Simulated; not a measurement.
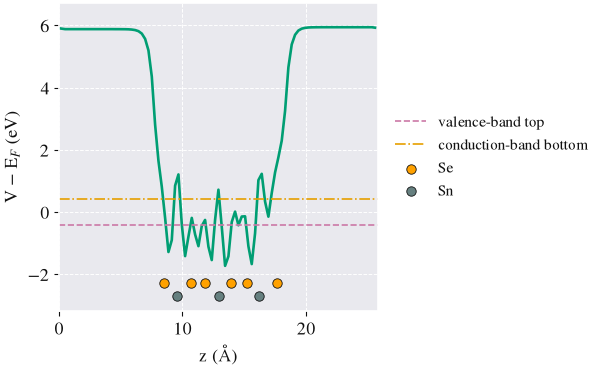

Plane-averaged electrostatic potential energy of an electron across the slab; circles at the bottom mark the heights of the atoms (positions after relaxation).

The material is a (100) slab cut from SnSe2 (P-3m1), ended by Se planes, 9 atoms in the cell; a = 3.84 Å, b = 6.52 Å, c = 25.87 Å, α = 90.00°, β = 90.00°, γ = 90.00°.

Computed with an electronic-structure code: DFT r2SCAN, scalar-relativistic, plane waves, PAW, no spin polarisation, 7×4×1 k mesh, 500 eV cutoff.

Question: What are the ionisation potential and the electron affinity of the slab?

Answer: From the vacuum level at the right face the ionisation potential is 6.36 eV and the electron affinity 5.52 eV; at the left face they are 6.30 and 5.46 eV. The slab's gap, their difference before rounding, is 0.84 eV.

Question: Do the two faces differ, and what does that say about the slab's dipole?

Answer: The vacuum levels differ by 0.06 eV, so the slab carries a dipole along its normal. Some atoms were held fixed in the relaxation, which can itself make the faces differ.

A run of the r2SCAN relaxation behind this (9 atoms in its input) needed 5.9 min (wall time) on 4 threads of Arm Neoverse V1, with a peak memory of 2.9 GiB. The host was shared, so the time is rough. The program was a development build.
